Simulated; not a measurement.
## Run report: NaHg3, single-point calculation

NaHg3 (Pm-3m, 4 atoms in the cell), computed with DFT, r2SCAN, plane waves, PAW, no spin polarisation.

The structure derives from a Materials Project entry. Figures and captions count atoms from 1; the log counts them from 0 in places.

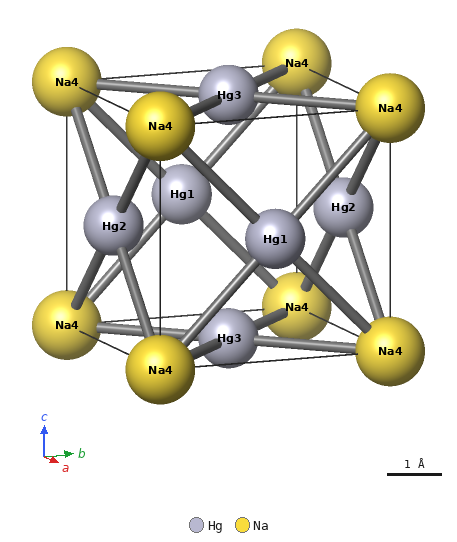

**Figure 1.** The input geometry (ball-and-stick view of the cell of the calculation, seen slightly off an axis; atoms are numbered from 1 in the order of the input).

Results in brief:

| quantity | value |
| --- | --- |
| outcome | converged |
| space group (tolerance 0.01 Å) | Pm-3m (221) |
| electrons treated | 69 |
| free energy | −42972.9024 eV |
| Fermi energy | 11.395 eV |
| pressure | −0.07 GPa |
| largest force (length of the vector) | under 0.001 eV/Å |
| hardware | 4 threads of Arm Neoverse V1, 24 GiB of memory available, shared host |
| wall time | 5 s (CPU time 19 s) |
| peak memory | 0.64 GiB |

Notes:

Settings chosen away from the usual ones: basis.ecutrho_ratio = 4, scf.lower_state_search = "off". Spin–orbit coupling is left out, which matters for Hg.

The input:
```yaml
crystal:
  lattice:
    - [4.6406293736, 0.0, 0.0]
    - [0.0, 4.6406293736, 0.0]
    - [0.0, 0.0, 4.6406293736]
  atoms:
    - { symbol: Hg, position: [0.0, 0.5, 0.5] }
    - { symbol: Hg, position: [0.5, 0.0, 0.5] }
    - { symbol: Hg, position: [0.5, 0.5, 0.0] }
    - { symbol: Na, position: [0.0, 0.0, 0.0] }
basis:
  ecutwfc: 500
  ecutrho_ratio: 4
kpoints:
  mp_grid: { grid: [8, 8, 8] }
hamiltonian:
  xc: r2scan
scf:
  occupations: { method: gaussian, width: 0.05 }
  lower_state_search: "off"
output:
  forces: true
  stress: true
```

Command:
```bash
dft run input.yaml --threads 4 --pin off --max-ram 8192MiB --backend cpu --events-out ev --progress --plain --runs-dir out
```

What the program printed:
```
Engine: dft, aarch64-unknown-linux-gnu
Pseudopotentials: kind: paw
Pseudopotential: Hg, paw, valence charge 20, recommended cutoff 500 eV (meta_gga), Hg.paw
Pseudopotential: Na, paw, valence charge 9, recommended cutoff 500 eV (meta_gga), Na.paw
Functional definition: r2SCAN
  parameter k0 = 0.174
  parameter k1 = 0.065
  parameter a1 = 4.9479
  exchange = r2scan_x(k0 = k0, k1 = k1, a1 = a1)
  correlation = r2scan_c
Crystal: 4 atoms, lattice volume = 99.938 Å³
Basis set: ecut = 500 eV, 2517 PW (Γ), exchange–correlation on 144×144×144 points (64 copies of the dense FFT grid, shifted against one another)
Bands: 40, of which v1, the nominal top of the filled ones, is band 35 counted from 1 (34 counted from 0)
Symmetry: 48 space group operations
Space group: Pm-3m (ITA 221), of the structure as read, at distance tolerance 4.6e-5 Å
k-points: 35 of 512
Non-local potential: Hg, projectors of the file, l = 0: 3, l = 1: 2, l = 2: 2, l = 3: 1
Non-local potential: Na, projectors of the file, l = 0: 3, l = 1: 2, l = 2: 1
PAW form: soft (Blöchl's): semilocal exchange-correlation on the pseudo side does not see the compensation charge
PAW frozen core: Hg, regenerated for the run's functional (the file was generated under x = pbe(κ = 0.804, μ = 0.2195149727645171), c = pbe(β = 0.06672455060314922))
PAW frozen core: Na, regenerated for the run's functional (the file was generated under x = pbe(κ = 0.804, μ = 0.2195149727645171), c = pbe(β = 0.06672455060314922))
PAW one-centre angular grid: Hg, 590 points (default); XC on 160 Gauss nodes
PAW one-centre angular grid: Na, 302 points (default); XC on 339 of its mesh's 2595 points in the sphere
Initial density: superposition of atomic densities (neutral atoms: chi_scale 0, normalization atom), corrected by the library's trained network
Initial wavefunctions: pseudopotential atomic-orbital guess
Functional: x = r2scan, c = r2scan; τ floored in thin density (d = 2e-4 eV/Å³)
SCF iter   1: F=-42972.876707 eV  HF=-42972.911432 eV  |F-HF|=3.47e-2  |Δ(HF+E_count)|=         —  Δρ=7.51e-3  dr2=5.92e-2  dr2_τ=4.73e-3  ethr=1.77e-3  ⟨swp⟩=6.9  Hψ=5246  notcnv=0
preconditioner: auto → Resta (q_TF=auto, 2.565 Å⁻¹)  ε∞=5.7  [insulator: Δε(μ)=0.115 eV  Ē_g=10.429 eV  σ=0.050 eV  W_gap=0.69  n_scr=26 (ndim 8)  ℏωp=22.6 eV  f_vac=0.000  D(μ)=1.28/eV (n_scr^D=6)  ε∞_Penn≈5.7]
SCF iter   2: F=-42972.898253 eV  HF=-42972.905032 eV  |F-HF|=6.78e-3  |Δ(HF+E_count)|=   6.40e-3  Δρ=3.28e-3  dr2=1.32e-2  dr2_τ=1.27e-3  ethr=8.58e-5  ⟨swp⟩=2.0  Hψ=2727  notcnv=0  defer=38
SCF iter   3: F=-42972.902132 eV  HF=-42972.902627 eV  |F-HF|=4.95e-4  |Δ(HF+E_count)|=   2.41e-3  Δρ=9.47e-4  dr2=1.46e-3  dr2_τ=3.85e-5  ethr=1.91e-5  ⟨swp⟩=2.0  Hψ=2182  notcnv=0  defer=38
SCF iter   4: F=-42972.902430 eV  HF=-42972.902460 eV  |F-HF|=3.03e-5  |Δ(HF+E_count)|=   1.66e-4  Δρ=2.15e-4  dr2=8.89e-5  dr2_τ=2.12e-6  ethr=2.11e-6  ⟨swp⟩=2.0  Hψ=1990  notcnv=0  defer=38
SCF iter   5: F=-42972.902436 eV  HF=-42972.902437 eV  |F-HF|=8.17e-7  |Δ(HF+E_count)|=   2.32e-5  Δρ=5.69e-5  dr2=3.65e-6  dr2_τ=4.39e-8  ethr=1.29e-7  ⟨swp⟩=2.0  Hψ=2124  notcnv=0  defer=38
SCF iter   6: F=-42972.902437 eV  HF=-42972.902437 eV  |F-HF|=1.65e-7  |Δ(HF+E_count)|=   3.79e-7  Δρ=1.86e-5  dr2=2.60e-7  dr2_τ=1.48e-8  ethr=5.29e-9  ⟨swp⟩=2.0  Hψ=2159  notcnv=0  defer=38
SCF iter   7: F=-42972.902437 eV  HF=-42972.902437 eV  |F-HF|=3.52e-9  |Δ(HF+E_count)|=   2.40e-7  Δρ=7.32e-6  dr2=4.76e-8  dr2_τ=6.28e-9  ethr=1.45e-10  ⟨swp⟩=4.7  Hψ=4797  notcnv=0
SCF 1 converged in 7 iterations: F = -42972.902437 eV  dr2 = 4.76e-8
  greatest PAW one-centre occupation: 1.001 electrons in one spin orbital (limit 2), on the Hg atom at site 2 (counted from 0), in its partial waves of l = 0
SCF converged after 7 iterations
Free energy (F): -42972.902437 eV
Harris-Foulkes:  -42972.902437 eV  (|F-HF|=3.52e-9)
Internal energy: -42972.900812 eV  (E = F + TS)
E sigma→0 (E₀):  -42972.901625 eV
Entropy (-TS):   -0.001625 eV (-0.406 meV/atom)
Fermi energy:    11.395339 eV
--- Per-component energies (eV) ---
  E_band       = -1607.350360
  E_kinetic    = 1936.211017
  E_local      = -9650.196664  (includes V_loc(G=0)·N_el)
  E_nonlocal   = 336.132137
  E_hartree    = 4035.529936
  E_xc         = -662.561592
  E_vxc        = -927.364119  (∫ρ·V_xc dr)
  E_paw        = -30183.472722  (= ΣΔE_a)
  E_vpaw       = -1439.305226  (= ΣTr[D̂ρ^β])
  E_aug_tail   = 0.001148  (compensation charges beyond the density's cutoff)
  E_vtau       = 66.090116  (kinetic-family band-sum trace: ∫τ·v_τ [+ j·A + Jᵃ·Aᵃ] dr)
  E_ewald      = -8784.071021
  E_core_change = -0.473050  (= ΣΔE_core)
  E_smearing   = -0.001625  (= −TS)
  E_closure    = -0.000000  (closes the sum)
  Σ components = -42972.902437   (vs F -42972.902437, Δ=0.00e0)
--- Forces (eV/Å), atoms counted from 1 ---
  atom   1  Hg     0.00000000     0.00000000     0.00000000
  atom   2  Hg     0.00000000    -0.00000000     0.00000000
  atom   3  Hg    -0.00000000    -0.00000000    -0.00000000
  atom   4  Na    -0.00000000    -0.00000000    -0.00000000
  max |Σ_I F_I| component: 1.33e-28 eV/Å
--- Stress (GPa, compression-positive) ---
       -0.074305       0.000000       0.000000
        0.000000      -0.074305      -0.000000
        0.000000      -0.000000      -0.074305
  P = ⅓ Tr σ = -0.0743 GPa (-0.743 kbar)
```
